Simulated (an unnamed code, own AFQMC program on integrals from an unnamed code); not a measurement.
# ZrF (quartet): quantum Monte Carlo beside coupled cluster at distance Zr1–F2 = 1.889 Å, def2-SVP, part 2 of 2

unnamed code, Gaussian basis, and an in-house AFQMC program on its integrals; all values are calculated; def2-SVP, frozen cores. Earlier steps stand in the parts before.

**9. CCSDT(Q) on UHF**

in.yaml

```yaml
crystal:
  periodic: [false, false, false]
  atoms:
    - {symbol: Zr, position_ang: [0.000000, 0.000000, 0.000000]}
    - {symbol: F, position_ang: [0.000000, 0.000000, 1.888800]}
basis:
  gaussian: {orbitals: def2-SVP}
magnetization: {spin_polarized: true, initial_magnetization: 3}
correlation: {method: ccsdt_q, electrons: outside_noble_gas}
```

Started as:

```console
$ dft run in.yaml --threads 1 --pin off --events-out ev --progress --plain --max-ram 1382MiB
```

Log:

```text
Functional definition: HF
  name "HF"
  cite "Fock, Z. Phys. 61, 126 (1930) doi:10.1007/BF01340294"
  parent pbe
  exchange = exact_x
  correlation = 0
781 factors; integrals over basis functions are off by at most 1.8e-7 eV
mean field evaluation 1: about -3967.5642 eV, gradient 1.9e1 eV
mean field evaluation 2: about -3967.6216 eV, gradient 1.9e1 eV
mean field evaluation 4: about -3969.5501 eV, gradient 3.0e0 eV
mean field evaluation 8: about -3969.7178 eV, gradient 1.6e-1 eV
mean field evaluation 16: about -3969.7184 eV, gradient 2.1e-6 eV
mean field evaluation 32: about -3969.8145 eV, gradient 2.3e-4 eV
mean field evaluation 64: about -3969.6373 eV, gradient 4.8e-2 eV
mean field evaluation 96: about -3968.5691 eV, gradient 2.7e-6 eV
mean field evaluation 128: about -3969.5354 eV, gradient 4.0e-1 eV
mean field evaluation 160: about -3969.7720 eV, gradient 7.4e-1 eV
mean field evaluation 192: about -3969.5182 eV, gradient 2.9e0 eV
mean field evaluation 224: about -3969.5561 eV, gradient 2.9e-1 eV
mean field evaluation 256: about -3967.2331 eV, gradient 2.0e1 eV
mean field evaluation 288: about -3969.5736 eV, gradient 3.3e-4 eV
mean field evaluation 320: about -3966.7683 eV, gradient 9.0e0 eV
mean field evaluation 352: about -3969.5704 eV, gradient 1.9e-1 eV
mean field evaluation 384: about -3969.3080 eV, gradient 1.5e0 eV
mean field evaluation 416: about -3969.5619 eV, gradient 1.3e0 eV
mean field evaluation 448: about -3969.0915 eV, gradient 2.1e-3 eV
mean field evaluation 480: about -3967.3144 eV, gradient 3.9e-4 eV
mean field evaluation 512: about -3967.6321 eV, gradient 7.2e-3 eV
mean field evaluation 544: about -3966.9748 eV, gradient 3.2e0 eV
mean field evaluation 576: about -3967.5359 eV, gradient 2.5e-1 eV
mean field evaluation 608: about -3967.5896 eV, gradient 1.4e0 eV
mean field evaluation 640: about -3967.8528 eV, gradient 3.7e-3 eV
mean field evaluation 672: about -3967.4367 eV, gradient 1.3e0 eV
mean field evaluation 704: about -3967.6553 eV, gradient 4.8e0 eV
mean field evaluation 736: about -3964.1382 eV, gradient 2.0e1 eV
mean field evaluation 768: about -3969.5736 eV, gradient 7.4e-3 eV
mean field evaluation 800: about -3969.5149 eV, gradient 4.3e-2 eV
mean field evaluation 832: about -3969.0582 eV, gradient 1.3e0 eV
mean field evaluation 864: about -3968.6021 eV, gradient 2.2e0 eV
mean field evaluation 896: about -3967.8543 eV, gradient 3.6e-1 eV
mean field evaluation 928: about -3967.8525 eV, gradient 4.4e-2 eV
mean field evaluation 960: about -3966.6181 eV, gradient 1.5e1 eV
mean field evaluation 992: about -3967.4611 eV, gradient 5.9e-1 eV
mean field evaluation 1024: about -3966.9408 eV, gradient 9.9e-3 eV
mean field evaluation 1056: about -3967.0530 eV, gradient 9.3e-1 eV
mean field evaluation 1088: about -3967.0371 eV, gradient 1.2e0 eV
mean field evaluation 1120: about -3967.4647 eV, gradient 1.9e0 eV
mean field evaluation 1152: about -3968.2942 eV, gradient 1.2e0 eV
mean field evaluation 1184: about -3969.0915 eV, gradient 1.7e-2 eV
mean field evaluation 1216: about -3968.5667 eV, gradient 2.0e-1 eV
mean field evaluation 1248: about -3967.4968 eV, gradient 1.7e-3 eV
mean field evaluation 1280: about -3966.6411 eV, gradient 1.1e-3 eV
mean field evaluation 1312: about -3967.6321 eV, gradient 3.2e-2 eV
mean field evaluation 1344: about -3966.3542 eV, gradient 7.0e0 eV
mean field evaluation 1376: about -3967.8841 eV, gradient 6.8e-1 eV
mean field evaluation 1408: about -3966.3970 eV, gradient 1.4e-1 eV
mean field evaluation 1440: about -3965.1398 eV, gradient 1.6e1 eV
mean field evaluation 1472: about -3966.6668 eV, gradient 7.4e0 eV
mean field evaluation 1504: about -3966.9777 eV, gradient 5.7e0 eV
mean field evaluation 1536: about -3966.1217 eV, gradient 6.5e0 eV
mean field -3969.81449928 eV, -145.8879920116 hartree, gradient 6.6e-6 eV, S^2 3.755079; 34 other end points of the search recorded, 0 dependent functions left out
determinant -3969.81449928 eV, -145.8879920116 hartree, with singles and doubles -3976.14112727 eV, -146.1204913018 hartree
determinant -3969.71843783 eV, -145.8844618185 hartree, with singles and doubles -3976.16262687 eV, -146.1212813977 hartree
determinant -3969.57360627 eV, -145.8791393569 hartree, with singles and doubles -3975.84889276 eV, -146.1097518818 hartree
determinant -3969.51516285 eV, -145.8769916009 hartree, with singles and doubles -3975.83386209 eV, -146.1091995149 hartree
determinant -3969.09145731 eV, -145.8614207093 hartree, with singles and doubles -3975.31839735 eV, -146.0902565351 hartree
determinant -3968.56907282 eV, -145.8422234334 hartree, with singles and doubles -3974.93066659 eV, -146.0760076923 hartree
determinant -3967.85283390 eV, -145.8159021385 hartree, with singles and doubles -3974.28048475 eV, -146.0521139506 hartree
determinant -3967.63208843 eV, -145.8077898922 hartree, with singles and doubles -3974.01102617 eV, -146.0422115302 hartree
determinant -3967.53707245 eV, -145.8042981193 hartree, with singles and doubles -3973.91114516 eV, -146.0385409709 hartree
determinant -3967.49676647 eV, -145.8028169019 hartree, with singles and doubles -3973.81974701 eV, -146.0351821510 hartree
determinant -3967.31435340 eV, -145.7961133451 hartree, with singles and doubles -3973.77541703 eV, -146.0335530541 hartree
determinant -3966.94082070 eV, -145.7823862717 hartree, with singles and doubles -3973.31312980 eV, -146.0165643119 hartree
determinant -3966.82405761 eV, -145.7780953073 hartree, with singles and doubles -3973.25320471 eV, -146.0143621053 hartree
determinant -3966.64112011 eV, -145.7713724781 hartree, with singles and doubles -3972.91445144 eV, -146.0019131521 hartree
determinant -3966.36361904 eV, -145.7611745021 hartree, with singles and doubles -3972.61913812 eV, -145.9910605879 hartree
determinant -3969.81449928 eV, -145.8879920116 hartree, with singles and doubles -3976.16339096 eV, -146.1213094773 hartree
determinant -3969.71843783 eV, -145.8844618185 hartree, with singles and doubles -3976.18256942 eV, -146.1220142730 hartree
determinant -3969.57360627 eV, -145.8791393569 hartree, with singles and doubles -3975.86482339 eV, -146.1103373215 hartree
determinant -3969.51516285 eV, -145.8769916009 hartree, with singles and doubles -3975.85643159 eV, -146.1100289286 hartree
mean field evaluation 1568: about -3969.7184 eV, gradient 2.1e-6 eV
5 core orbitals not correlated: weight in the atoms' cores, before any rotation towards them, 0.563 or more for the frozen orbitals, at most 0.430 for the correlated occupied ones
reference -3969.71843783 eV, -145.8844618185 hartree; 7, 4 occupied and 33, 36 virtual orbitals, 781 factors
second order -6.29854090 eV of doubles, -0.00000000 eV of singles
cycle   1  -6.16396838 eV  change    1.3e-1 eV  update   1.0e-1
cycle   2  -6.41828734 eV  change   -2.5e-1 eV  update   7.4e-2
cycle   3  -6.57514138 eV  change   -1.6e-1 eV  update   2.9e-2
cycle   4  -6.60833753 eV  change   -3.3e-2 eV  update   1.8e-2
cycle   5  -6.59790181 eV  change    1.0e-2 eV  update   1.2e-2
cycle   6  -6.60134187 eV  change   -3.4e-3 eV  update   9.4e-3
cycle   7  -6.62153835 eV  change   -2.0e-2 eV  update   7.9e-3
cycle   8  -6.62750136 eV  change   -6.0e-3 eV  update   5.5e-3
cycle   9  -6.62765430 eV  change   -1.5e-4 eV  update   4.0e-3
cycle  10  -6.63352618 eV  change   -5.9e-3 eV  update   2.3e-3
cycle  11  -6.63381436 eV  change   -2.9e-4 eV  update   1.3e-3
cycle  12  -6.63338870 eV  change    4.3e-4 eV  update   8.9e-4
cycle  13  -6.63366336 eV  change   -2.7e-4 eV  update   2.9e-4
cycle  14  -6.63387806 eV  change   -2.1e-4 eV  update   2.0e-4
cycle  15  -6.63380495 eV  change    7.3e-5 eV  update   1.0e-4
cycle  16  -6.63379536 eV  change    9.6e-6 eV  update   5.9e-5
cycle  17  -6.63379121 eV  change    4.1e-6 eV  update   4.2e-5
cycle  18  -6.63377938 eV  change    1.2e-5 eV  update   2.3e-5
cycle  19  -6.63377027 eV  change    9.1e-6 eV  update   1.6e-5
cycle  20  -6.63377033 eV  change   -5.7e-8 eV  update   1.1e-5
cycle  21  -6.63377128 eV  change   -9.6e-7 eV  update   8.1e-6
cycle  22  -6.63376727 eV  change    4.0e-6 eV  update   6.4e-6
cycle  23  -6.63376585 eV  change    1.4e-6 eV  update   4.4e-6
cycle  24  -6.63376316 eV  change    2.7e-6 eV  update   3.2e-6
cycle  25  -6.63376041 eV  change    2.8e-6 eV  update   2.5e-6
cycle  26  -6.63375784 eV  change    2.6e-6 eV  update   2.0e-6
cycle  27  -6.63375592 eV  change    1.9e-6 eV  update   1.6e-6
cycle  28  -6.63375522 eV  change    7.0e-7 eV  update   9.2e-7
perturbative correction -0.01804764 eV, -0.0006632387 hartree
Total energy: -3976.37024070 eV, -146.1289110650 hartree
```

It took 35 s on 1 thread of Intel Xeon 6975P-C (Granite Rapids), shared host; peak memory 0.39 GiB.

From the report: ⟨S²⟩ of the determinant 3.755 (pure quartet: 3.75); correlation -6.6518 eV; T1 0.023; largest double amplitude 0.13.

**10. Phaseless AFQMC, CISD trial on UHF**

It reads the integrals that the CCSD(T) run on this determinant wrote.

Started as:

```console
$ afqmc ham --method phaseless --trial cisd --walkers 60 --populations 1 --least-time 40 --time-step 0.005 --steps-per-block 50 --equilibration-blocks 40 --max-blocks 300 --target-error 0.0004 --factor-cut 1e-05 --start spin_pure --seed 7500 --release-times 0.24,0.6,1.2,2,3,4.2 --release-step 0.04 --release-every 4 --taylor-order 6
```

Log:

```text
orbitals 40  electrons 7 4  factors 318 of 456
reference energy -145.88445823 Eh
CCSD correlation -0.23755196 Eh in 15 cycles, weight of the determinant in the CISD state 0.9037
energy of the start -146.122012 Eh
 block  time / (1/Eh)  mean weight  energy / Eh
     1     0.250  1.0032  -146.120809
     2     0.500  1.0004  -146.122085
     3     0.750  1.0018  -146.123304
     4     1.000  1.0006  -146.125075
     5     1.250  1.0006  -146.126139
     6     1.500  0.9988  -146.124186
     7     1.750  0.9984  -146.127362
     8     2.000  0.9982  -146.124247
     9     2.250  0.9993  -146.127254
    10     2.500  1.0016  -146.125464
    17     4.250  1.0053  -146.143707
    25     6.250  0.9998  -146.127793
    33     8.250  1.0022  -146.128379
    41    10.250  0.9952  -146.129370
    49    12.250  1.0029  -146.130375
    57    14.250  1.0008  -146.129618
    65    16.250  1.0002  -146.128061
    73    18.250  1.0006  -146.142491
    81    20.250  0.9964  -146.133324
    89    22.250  1.0025  -146.125305
    97    24.250  1.0012  -146.141129
   105    26.250  1.0028  -146.133871
   113    28.250  0.9981  -146.111935
   121    30.250  1.0011  -146.122744
   129    32.250  0.9976  -146.128007
   137    34.250  1.0000  -146.122008
   145    36.250  1.0025  -146.119332
   153    38.250  1.0005  -146.139806
   161    40.250  0.9971  -146.129447
   169    42.250  0.9974  -146.123113
   177    44.250  1.0009  -146.113768
   185    46.250  0.9976  -146.124489
   193    48.250  1.0006  -146.126506
   201    50.250  1.0004  -146.125616
   209    52.250  1.0000  -146.125951
   217    54.250  0.9930  -146.126283
   225    56.250  0.9985  -146.121819
   233    58.250  1.0005  -146.128236
   241    60.250  1.0000  -146.117070
   249    62.250  0.9984  -146.128570
   257    64.250  0.9967  -146.129949
   265    66.250  0.9970  -146.124484
   273    68.250  0.9982  -146.127511
   281    70.250  0.9994  -146.124276
   289    72.250  0.9989  -146.123201
   297    74.250  0.9974  -146.141245
   305    76.250  1.0020  -146.125915
   313    78.250  0.9987  -146.123435
   321    80.250  0.9993  -146.123141
   329    82.250  1.0014  -146.136324
   337    84.250  1.0044  -146.133455
blocks merged  error / Eh  count
     1  0.000401  300
     2  0.000480  150
     4  0.000528  75
     8  0.000548  37
    16  0.000473  18
    32  0.000477  9
released: time / (1/Eh)  energy / Eh  error  mean overlap
  0.24  -146.127310  0.000693  0.9959
  0.60  -146.128065  0.000665  1.0045
  1.20  -146.129011  0.000887  0.9912
  2.00  -146.128918  0.001005  0.9580
  3.00  -146.126514  0.001706  1.0491
  4.20  -146.131107  0.003543  1.0332
energy -146.127378 +/- 0.000548 Eh
```

Energy -3976.3285 ± 0.0149 eV. Caveats: constraint bias not in the error.

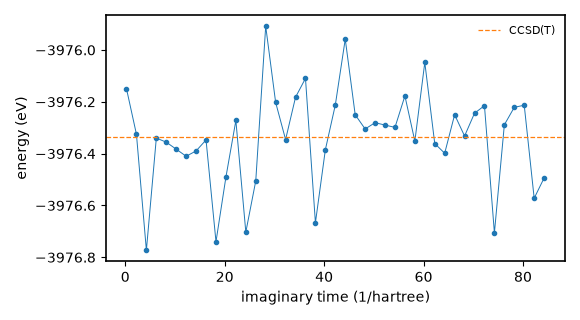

Block energies along the walk.

**11. Phaseless AFQMC, single-determinant trial on UHF**

It reads the integrals that the CCSD(T) run on this determinant wrote.

Started as:

```console
$ afqmc ham --method phaseless --trial hf --walkers 120 --populations 1 --least-time 40 --time-step 0.005 --steps-per-block 20 --equilibration-blocks 160 --max-blocks 600 --target-error 0.0012000000000000001 --factor-cut 1e-05 --start spin_pure --seed 5074 --taylor-order 6
```

Log:

```text
orbitals 40  electrons 7 4  factors 318 of 456
reference energy -145.88445823 Eh
CCSD correlation -0.23755196 Eh in 15 cycles, weight of the determinant in the CISD state 0.9037
energy of the start -145.884500 Eh
 block  time / (1/Eh)  mean weight  energy / Eh
     1     0.100  1.0039  -145.977115
     2     0.200  1.0025  -146.019591
     3     0.300  1.0016  -146.042308
     4     0.400  1.0007  -146.038995
     5     0.500  1.0013  -146.081758
     6     0.600  0.9999  -146.069096
     7     0.700  1.0023  -146.095937
     8     0.800  1.0012  -146.102300
     9     0.900  1.0056  -146.107641
    10     1.000  0.9998  -146.094298
    20     2.000  0.9998  -146.147411
    39     3.900  1.0015  -146.105164
    58     5.800  0.9971  -146.101000
    77     7.700  0.9985  -146.098049
    96     9.600  0.9984  -146.165638
   115    11.500  1.0019  -146.127626
   134    13.400  0.9996  -146.108775
   153    15.300  0.9986  -146.113246
   172    17.200  1.0013  -146.142624
   191    19.100  0.9976  -146.128928
   210    21.000  0.9967  -146.147761
   229    22.900  0.9997  -146.138909
   248    24.800  1.0010  -146.119618
   267    26.700  0.9983  -146.118086
   286    28.600  0.9991  -146.126238
   305    30.500  1.0027  -146.147402
   324    32.400  1.0013  -146.180539
   343    34.300  1.0005  -146.084098
   362    36.200  0.9995  -146.095492
   381    38.100  1.0026  -146.119990
   400    40.000  1.0002  -146.280830
   419    41.900  1.0012  -146.111784
   438    43.800  0.9972  -146.091273
   457    45.700  0.9992  -146.150688
   476    47.600  1.0015  -146.144938
   495    49.500  0.9990  -146.083162
   514    51.400  0.9995  -146.102846
   533    53.300  1.0016  -146.121390
   552    55.200  0.9995  -146.128607
   571    57.100  1.0012  -146.129179
   590    59.000  1.0001  -146.126901
   609    60.900  0.9977  -146.130619
   628    62.800  1.0027  -146.127480
   647    64.700  1.0001  -146.099262
   666    66.600  0.9992  -146.118758
   685    68.500  0.9993  -146.104337
   704    70.400  0.9990  -146.180222
   723    72.300  0.9967  -146.120943
   742    74.200  1.0020  -146.090781
blocks merged  error / Eh  count
     1  0.001164  600
     2  0.001523  300
     4  0.001916  150
     8  0.002408  75
    16  0.003017  37
    32  0.002966  18
    64  0.002086  9
energy -146.124452 +/- 0.003017 Eh
```

Energy -3976.2489 ± 0.0821 eV. Caveats: constraint bias not in the error; error above the target.

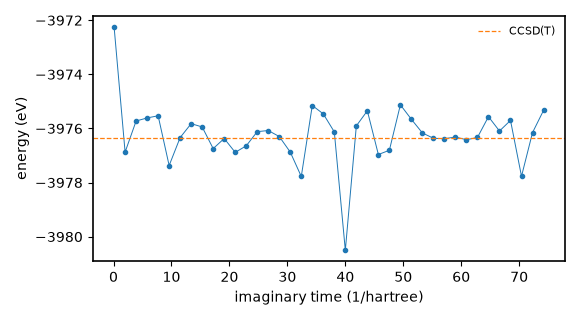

Block energies along the walk.

**12. Free-projection AFQMC, CISD trial on UHF**

It reads the integrals that the CCSD(T) run on this determinant wrote.

Started as:

```console
$ afqmc ham --method free --trial cisd --walkers 60 --time-step 0.03 --max-blocks 80 --target-error 0.0004 --factor-cut 1e-05 --seed 102 --times 0,0.21,0.42,0.81,1.2,1.8,2.4,3 --taylor-order 8
```

Log:

```text
orbitals 40  electrons 7 4  factors 318 of 456
reference energy -145.88445823 Eh
CCSD correlation -0.23755196 Eh in 15 cycles, weight of the determinant in the CISD state 0.9037
repeat  energy at the last time / Eh  error
    10  -146.126892  0.002126
    20  -146.128111  0.001349
    30  -146.127931  0.001079
    40  -146.127932  0.000896
    50  -146.128180  0.000921
    60  -146.128097  0.000856
    70  -146.128211  0.000775
    80  -146.128567  0.000774
time / (1/Eh)  energy / Eh  error  mean overlap
  0.00  -146.122210  0.000300  1.1066
  0.21  -146.125068  0.000293  1.1079
  0.42  -146.126779  0.000269  1.1059
  0.81  -146.127651  0.000315  1.1022
  1.20  -146.128222  0.000345  1.1137
  1.80  -146.127772  0.000408  1.1063
  2.40  -146.129108  0.000646  1.1072
  3.00  -146.128567  0.000774  1.1083
energy -146.128567 +/- 0.000774 Eh
```

Energy -3976.3609 ± 0.0210 eV. Caveats: remainder of the start not in the error; error above the target.

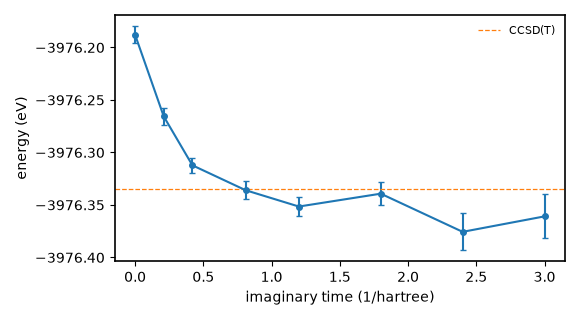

Energy against projection time, with error bars.

**13. All levels side by side**

On the UHF determinant, counted from CCSDT(Q) (a yardstick, not exact):

```
                                                             level  energy (eV)  from CCSDT(Q) (kJ/mol)  statistical error (kJ/mol)
                                                                HF   -3969.7183                  +641.8                                     
                                                               MP2   -3976.0169                   +34.1                                     
                                                              CCSD   -3976.1825                   +18.1                                     
                                                           CCSD(T)   -3976.3351                    +3.4                                     
                                                          CCSDT(Q)   -3976.3702                     0.0                                     
               Phaseless AFQMC, CISD trial, step 0.005, 60 walkers   -3976.3285                    +4.0                         1.4
Phaseless AFQMC, single-determinant trial, step 0.005, 120 walkers   -3976.2489                   +11.7                         7.9
          Free-projection AFQMC, CISD trial, step 0.03, 60 walkers   -3976.3609                    +0.9                         2.0
```

The functionals' totals stand on their own zeros and serve differences with other points: PBE -3991.459 eV; r2SCAN -3993.216 eV; PBE0 -3990.781 eV; B3LYP -3994.053 eV; wB97M-V -3990.550 eV; B2PLYP -3987.231 eV.

**14. What came out**

This closing draws on all 2 parts.

| quantity | value |
| --- | --- |
| CCSD(T) on UHF from CCSDT(Q) | +3.4 kJ/mol |
| Phaseless AFQMC, CISD trial on UHF from CCSDT(Q) | +4.0 ± 1.4 kJ/mol |
| Phaseless AFQMC, single-determinant trial on UHF from CCSDT(Q) | +11.7 ± 7.9 kJ/mol |
| Free-projection AFQMC, CISD trial on UHF from CCSDT(Q) | +0.9 ± 2.0 kJ/mol |

On UHF the phaseless walk with the CISD trial lies +4.0 kJ/mol from CCSDT(Q), within three error bars. Free projection has no constraint; at the last time it gives +0.9 ± 2.0 kJ/mol, and from a start that isn't spin pure other spins can mix in. Error bars are statistical and leave out the constraint, the time step and what remains of the start. Zr carries a core potential, and spin-orbit coupling is left out.
